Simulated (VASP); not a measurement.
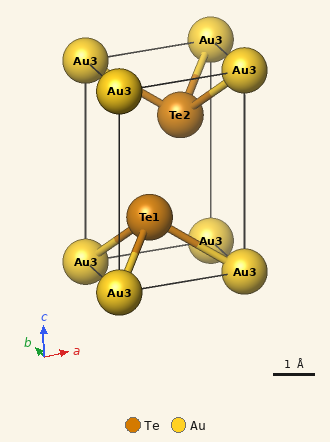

The structure as given in the input (ball-and-stick view of the reduced cell, seen slightly off an axis; atoms are numbered from 1 in the order of the input). An atom can appear more than once, as a periodic image. Near neighbours in the periodic cell (some may lie outside the picture): Te has 3 Au at 2.80 to 2.82 Å; Au has 6 Te at 2.80 to 2.82 Å.

Geometry relaxation, with input and output: AuTe$_{2}$ (part 1 of 3)

The run: geometry relaxation of AuTe$_{2}$ (C2/m, 3 atoms in the cell). Method and program: Kohn-Sham DFT of a periodic cell, PBEsol, VASP PAW PBE potentials, recommended, no spin polarisation (VASP 6.6.1).

The structure derives from an entry of the Crystallography Open Database.

## OSZICAR
```
N       E                     dE             d eps       ncg     rms          rms(c)
DAV:   1     0.125543626417E+03    0.12554E+03   -0.10554E+04  6866   0.144E+03
DAV:   2    -0.686114919797E+01   -0.13240E+03   -0.12981E+03  8609   0.241E+02
DAV:   3    -0.119140735943E+02   -0.50529E+01   -0.49678E+01  8357   0.486E+01
DAV:   4    -0.119802662526E+02   -0.66193E-01   -0.66171E-01  8489   0.597E+00
DAV:   5    -0.119814311338E+02   -0.11649E-02   -0.11649E-02  8443   0.695E-01    0.142E+01
DAV:   6    -0.113558263652E+02    0.62560E+00   -0.47794E+00  6831   0.230E+01    0.106E+01
DAV:   7    -0.112972108098E+02    0.58616E-01   -0.41625E-01  6859   0.736E+00    0.454E+00
DAV:   8    -0.112894585831E+02    0.77522E-02   -0.47523E-02  7216   0.142E+00    0.121E+00
DAV:   9    -0.112867715548E+02    0.26870E-02   -0.10767E-02  7391   0.115E+00    0.393E-01
DAV:  10    -0.112867493825E+02    0.22172E-04   -0.90572E-04  7832   0.212E-01    0.102E-01
DAV:  11    -0.112867383262E+02    0.11056E-04   -0.61674E-05  8021   0.659E-02    0.402E-02
DAV:  12    -0.112867364550E+02    0.18712E-05   -0.20833E-05  7496   0.457E-02    0.178E-02
DAV:  13    -0.112867359620E+02    0.49299E-06   -0.19445E-06  7153   0.127E-02    0.118E-02
DAV:  14    -0.112867359322E+02    0.29801E-07   -0.39423E-07  5931   0.518E-03
   1 F= -.11286736E+02 E0= -.11287075E+02  d E =-.112867E+02
       N       E                     dE             d eps       ncg     rms          rms(c)
DAV:   1    -0.112868593323E+02   -0.12337E-03   -0.34577E-03  6957   0.472E-01    0.625E-02
DAV:   2    -0.112867729519E+02    0.86380E-04   -0.28191E-04  7622   0.189E-01    0.286E-02
DAV:   3    -0.112867591617E+02    0.13790E-04   -0.21632E-05  7748   0.393E-02    0.165E-02
DAV:   4    -0.112867539278E+02    0.52339E-05   -0.11522E-05  7587   0.217E-02    0.614E-03
DAV:   5    -0.112867536465E+02    0.28130E-06   -0.95598E-07  8259   0.750E-03    0.766E-03
DAV:   6    -0.112867536151E+02    0.31418E-07   -0.85169E-08  3741   0.282E-03
   2 F= -.11286754E+02 E0= -.11287087E+02  d E =-.176829E-04
       N       E                     dE             d eps       ncg     rms          rms(c)
DAV:   1    -0.112867542981E+02   -0.65156E-06   -0.23459E-05  6978   0.382E-02    0.531E-03
DAV:   2    -0.112867537230E+02    0.57506E-06   -0.19531E-06  7685   0.156E-02    0.241E-03
DAV:   3    -0.112867536055E+02    0.11753E-06   -0.14240E-07  3734   0.335E-03    0.130E-03
DAV:   4    -0.112867535351E+02    0.70367E-07   -0.95014E-08  3587   0.206E-03
   3 F= -.11286754E+02 E0= -.11287087E+02  d E =-.176029E-04
       N       E                     dE             d eps       ncg     rms          rms(c)
DAV:   1    -0.112868077333E+02   -0.54128E-04   -0.18079E-03  6936   0.329E-01    0.401E-02
DAV:   2    -0.112867760720E+02    0.31661E-04   -0.13525E-04  7797   0.128E-01    0.184E-02
DAV:   3    -0.112867717525E+02    0.43195E-05   -0.83796E-06  7615   0.255E-02    0.113E-02
DAV:   4    -0.112867703199E+02    0.14327E-05   -0.37714E-06  7503   0.125E-02    0.449E-03
DAV:   5    -0.112867703497E+02   -0.29828E-07   -0.43024E-07  7356   0.503E-03
   4 F= -.11286770E+02 E0= -.11287100E+02  d E =-.168145E-04
       N       E                     dE             d eps       ncg     rms          rms(c)
DAV:   1    -0.112867887744E+02   -0.18455E-04   -0.68027E-04  6936   0.202E-01    0.250E-02
DAV:   2    -0.112867766907E+02    0.12084E-04   -0.52159E-05  7762   0.801E-02    0.119E-02
DAV:   3    -0.112867751728E+02    0.15179E-05   -0.31974E-06  7636   0.158E-02    0.672E-03
DAV:   4    -0.112867747114E+02    0.46138E-06   -0.13630E-06  7503   0.749E-03    0.296E-03
DAV:   5    -0.112867747518E+02   -0.40397E-07   -0.16198E-07  3762   0.318E-03
   5 F= -.11286775E+02 E0= -.11287102E+02  d E =-.212167E-04
       N       E                     dE             d eps       ncg     rms          rms(c)
DAV:   1    -0.112867938881E+02   -0.19177E-04   -0.84986E-04  7461   0.189E-01    0.181E-02
DAV:   2    -0.112867928126E+02    0.10755E-05   -0.25806E-05  7692   0.329E-02    0.621E-03
DAV:   3    -0.112867914764E+02    0.13361E-05   -0.20042E-06  8399   0.106E-02    0.192E-03
DAV:   4    -0.112867913654E+02    0.11106E-06   -0.38329E-07  7109   0.432E-03    0.810E-04
DAV:   5    -0.112867913643E+02    0.10361E-08   -0.18121E-08  3671   0.968E-04
   6 F= -.11286791E+02 E0= -.11287120E+02  d E =-.166125E-04
       N       E                     dE             d eps       ncg     rms          rms(c)
DAV:   1    -0.112868406876E+02   -0.49322E-04   -0.76564E-03  7468   0.567E-01    0.542E-02
DAV:   2    -0.112868313975E+02    0.92901E-05   -0.23196E-04  7692   0.987E-02    0.184E-02
DAV:   3    -0.112868195371E+02    0.11860E-04   -0.18004E-05  8385   0.317E-02    0.558E-03
DAV:   4    -0.112868186348E+02    0.90233E-06   -0.33917E-06  7944   0.128E-02    0.238E-03
DAV:   5    -0.112868186457E+02   -0.10959E-07   -0.15730E-07  4741   0.279E-03
   7 F= -.11286819E+02 E0= -.11287150E+02  d E =-.438939E-04
       N       E                     dE             d eps       ncg     rms          rms(c)
DAV:   1    -0.112868226042E+02   -0.39694E-05   -0.81015E-04  7482   0.184E-01    0.178E-02
DAV:   2    -0.112868216511E+02    0.95307E-06   -0.24592E-05  7713   0.321E-02    0.600E-03
DAV:   3    -0.112868204092E+02    0.12419E-05   -0.19011E-06  8350   0.103E-02    0.181E-03
DAV:   4    -0.112868203170E+02    0.92185E-07   -0.35217E-07  6888   0.414E-03
   8 F= -.11286820E+02 E0= -.11287152E+02  d E =-.455651E-04
       N       E                     dE             d eps       ncg     rms          rms(c)
DAV:   1    -0.112868355446E+02   -0.15135E-04   -0.10881E-03  7055   0.201E-01    0.170E-02
DAV:   2    -0.112868339543E+02    0.15903E-05   -0.43933E-05  7930   0.573E-02    0.810E-03
DAV:   3    -0.112868332671E+02    0.68716E-06   -0.15235E-06  8049   0.109E-02    0.463E-03
DAV:   4    -0.112868329454E+02    0.32172E-06   -0.54165E-07  7370   0.486E-03    0.194E-03
DAV:   5    -0.112868328992E+02    0.46221E-07   -0.45239E-08  3538   0.168E-03
   9 F= -.11286833E+02 E0= -.11287162E+02  d E =-.125822E-04
       N       E                     dE             d eps       ncg     rms          rms(c)
DAV:   1    -0.112868777322E+02   -0.44787E-04   -0.97849E-03  7062   0.604E-01    0.509E-02
DAV:   2    -0.112868633323E+02    0.14400E-04   -0.39584E-04  7958   0.172E-01    0.241E-02
DAV:   3    -0.112868576786E+02    0.56537E-05   -0.13669E-05  8035   0.328E-02    0.137E-02
DAV:   4    -0.112868554240E+02    0.22546E-05   -0.47952E-06  7552   0.145E-02    0.584E-03
DAV:   5    -0.112868552518E+02    0.17226E-06   -0.45819E-07  7494   0.507E-03    0.543E-03
DAV:   6    -0.112868552199E+02    0.31856E-07   -0.46828E-08  3629   0.189E-03
  10 F= -.11286855E+02 E0= -.11287175E+02  d E =-.349030E-04
       N       E                     dE             d eps       ncg     rms          rms(c)
DAV:   1    -0.112869295272E+02   -0.74275E-04   -0.39198E-02  7041   0.121E+00    0.102E-01
DAV:   2    -0.112868729729E+02    0.56554E-04   -0.15856E-03  7958   0.345E-01    0.477E-02
DAV:   3    -0.112868510544E+02    0.21918E-04   -0.54420E-05  8028   0.656E-02    0.276E-02
DAV:   4    -0.112868427108E+02    0.83436E-05   -0.19052E-05  7566   0.288E-02    0.115E-02
DAV:   5    -0.112868422749E+02    0.43592E-06   -0.18216E-06  8381   0.101E-02    0.109E-02
DAV:   6    -0.112868422097E+02    0.65118E-07   -0.18362E-07  3869   0.377E-03
  11 F= -.11286842E+02 E0= -.11287152E+02  d E =-.218928E-04
       N       E                     dE             d eps       ncg     rms          rms(c)
DAV:   1    -0.112868939212E+02   -0.51646E-04   -0.16513E-02  7055   0.783E-01    0.659E-02
DAV:   2    -0.112868700608E+02    0.23860E-04   -0.66705E-04  7923   0.224E-01    0.308E-02
DAV:   3    -0.112868613796E+02    0.86812E-05   -0.22726E-05  8063   0.425E-02    0.178E-02
DAV:   4    -0.112868585367E+02    0.28429E-05   -0.80447E-06  7538   0.187E-02    0.739E-03
DAV:   5    -0.112868586277E+02   -0.90971E-07   -0.74725E-07  7937   0.654E-03
  12 F= -.11286859E+02 E0= -.11287173E+02  d E =-.383107E-04
       N       E                     dE             d eps       ncg     rms          rms(c)
DAV:   1    -0.112868876049E+02   -0.29068E-04   -0.13913E-03  6957   0.263E-01    0.306E-02
DAV:   2    -0.112868731786E+02    0.14426E-04   -0.10516E-04  8042   0.108E-01    0.151E-02
DAV:   3    -0.112868717631E+02    0.14155E-05   -0.50235E-06  7601   0.206E-02    0.881E-03
DAV:   4    -0.112868713257E+02    0.43733E-06   -0.14297E-06  7384   0.710E-03    0.418E-03
DAV:   5    -0.112868713965E+02   -0.70811E-07   -0.30556E-07  4919   0.391E-03
  13 F= -.11286871E+02 E0= -.11287183E+02  d E =-.127688E-04
       N       E                     dE             d eps       ncg     rms          rms(c)
DAV:   1    -0.112868897874E+02   -0.18462E-04   -0.10270E-03  6957   0.225E-01    0.264E-02
DAV:   2    -0.112868792552E+02    0.10532E-04   -0.77309E-05  8070   0.930E-02    0.130E-02
DAV:   3    -0.112868782611E+02    0.99408E-06   -0.36775E-06  7601   0.177E-02    0.746E-03
DAV:   4    -0.112868779712E+02    0.28995E-06   -0.10275E-06  7440   0.601E-03    0.361E-03
DAV:   5    -0.112868780392E+02   -0.68015E-07   -0.21781E-07  3742   0.334E-03
  14 F= -.11286878E+02 E0= -.11287188E+02  d E =-.194115E-04
```

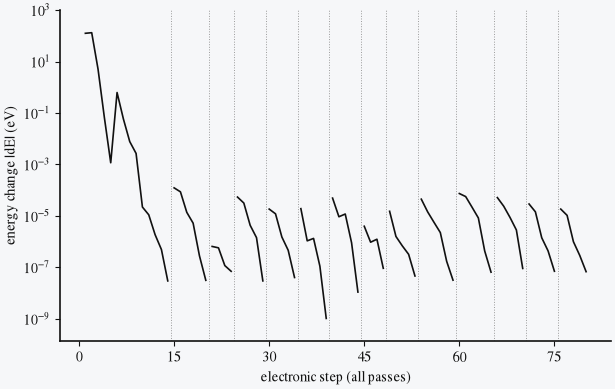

Convergence of the self-consistent field: energy change |dE| against the electronic step. Each stretch between dotted lines is the SCF of one geometry step of a relaxation. The 14 ionic steps take 4 to 14 electronic steps each. The density is held fixed in the first few steps, and dE rises again when its update begins.

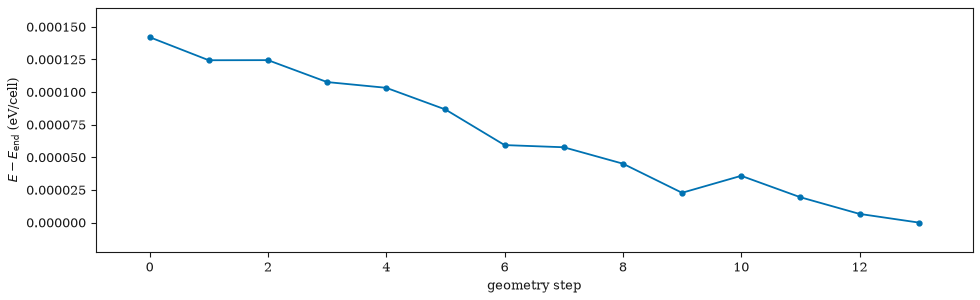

Progress of the relaxation, step by step (steps are counted from 0). The largest moves relative to the cell, 0.013 Å, are those of Te1 and Te2. Au stays in place. Over 13 geometry steps the energy falls by 0.1 meV per cell of the calculation. The largest force component goes from 0.0098 to 0.0015 eV/Å. (Atoms are counted from 1 in the order of the input.)

## Parts of OUTCAR
```
SYSTEM = Te2Au
   PREC = Accurate
   ENCUT = 600
   EDIFF = 1E-7
   ISMEAR = 1
   LREAL = .FALSE.
   LASPH = .TRUE.
   NELM = 80
   ISIF = 3
   GGA = PS
   IBRION = 2
   NSW = 90
   EDIFFG = -0.005

 ion  position               nearest neighbor table
   1  0.669  0.669  0.289-   3 2.80   3 2.82   3 2.82   2 3.20   2 3.20   2 3.24
   2  0.331  0.331  0.711-   3 2.80   3 2.82   3 2.82   1 3.20   1 3.20   1 3.24
   3  0.000  0.000  0.000-   1 2.80   2 2.80   1 2.82   1 2.82   2 2.82   2 2.82

  LATTYP: Found a base centered monoclinic cell.
 ALAT       =     7.1969305453
 B/A-ratio  =     0.5773791898
 C/A-ratio  =     0.7056361390
 COS(beta)  =    -0.0021510751

  Lattice vectors:

 A1 = (   3.5984642174,  -2.0776789636,  -0.0027557957)
 A2 = (   3.5984642174,   2.0776789636,  -0.0027557957)
 A3 = (  -0.0070348780,   0.0000000000,   5.0784094102)

Analysis of symmetry for initial positions (statically):
=====================================================================
 Subroutine PRICEL returns:
 Original cell was already a primitive cell.

 Routine SETGRP: Setting up the symmetry group for a
 base centered monoclinic supercell.

 Subroutine GETGRP returns: Found  4 space group operations
 (whereof  4 operations were pure point group operations)
 out of a pool of  4 trial point group operations.

The static configuration has the point symmetry C_2h.

Analysis of symmetry for dynamics (positions and initial velocities):
=====================================================================
 Subroutine PRICEL returns:
 Original cell was already a primitive cell.

 Routine SETGRP: Setting up the symmetry group for a
 base centered monoclinic supercell.

 Subroutine GETGRP returns: Found  4 space group operations
 (whereof  4 operations were pure point group operations)
 out of a pool of  4 trial point group operations.

The dynamic configuration has the point symmetry C_2h.

 Subroutine INISYM returns: Found  4 space group operations
 (whereof  4 operations are pure point group operations),
 and found     1 'primitive' translations

----------------------------------------------------------------------------------------

                                     Primitive cell

  volume of cell :      75.9369

  direct lattice vectors                    reciprocal lattice vectors
     3.598464217 -2.077678964 -0.002755796     0.138948312 -0.240653156  0.000192478
     3.598464217  2.077678964 -0.002755796     0.138948312  0.240653156  0.000192478
    -0.007034878  0.000000000  5.078409410     0.000150800  0.000000000  0.196912257

  length of vectors
     4.155201824  4.155201824  5.078414283     0.277885970  0.277885970  0.196912315

  position of ions in fractional coordinates (direct lattice)
     0.668894387  0.668894387  0.289196240
     0.331105613  0.331105613  0.710803760
     0.000000000  0.000000000  0.000000000

  ion indices of the primitive-cell ions
   primitive index   ion index
                 1           1
                 2           2
                 3           3

----------------------------------------------------------------------------------------

 KPOINTS: Automatic mesh

Automatic generation of k-mesh.
 Grid dimensions read from file:
 generate k-points for:   10   10    8

 Generating k-lattice:

  Cartesian coordinates                     Fractional coordinates (reciprocal lattice)
     0.013894831 -0.024065316  0.000019248     0.100000000  0.000000000 -0.000000000
     0.013894831  0.024065316  0.000019248     0.000000000  0.100000000 -0.000000000
     0.000018850  0.000000000  0.024614032     0.000000000  0.000000000  0.125000000

  Length of vectors
     0.027788597  0.027788597  0.024614039

  Shift w.r.t. Gamma in fractional coordinates (k-lattice)
     0.000000000  0.000000000  0.000000000

 Subroutine IBZKPT returns following result:
 ===========================================

 Found    227 irreducible k-points:
```

The PBEsol cell relaxation behind this (3 atoms in its input) took 3.7 min of wall time on 4 MPI ranks of Intel Xeon 6975P-C (Granite Rapids). Command: `mpirun -np 4 vasp_std > vasp.out`. The host was shared with other jobs.
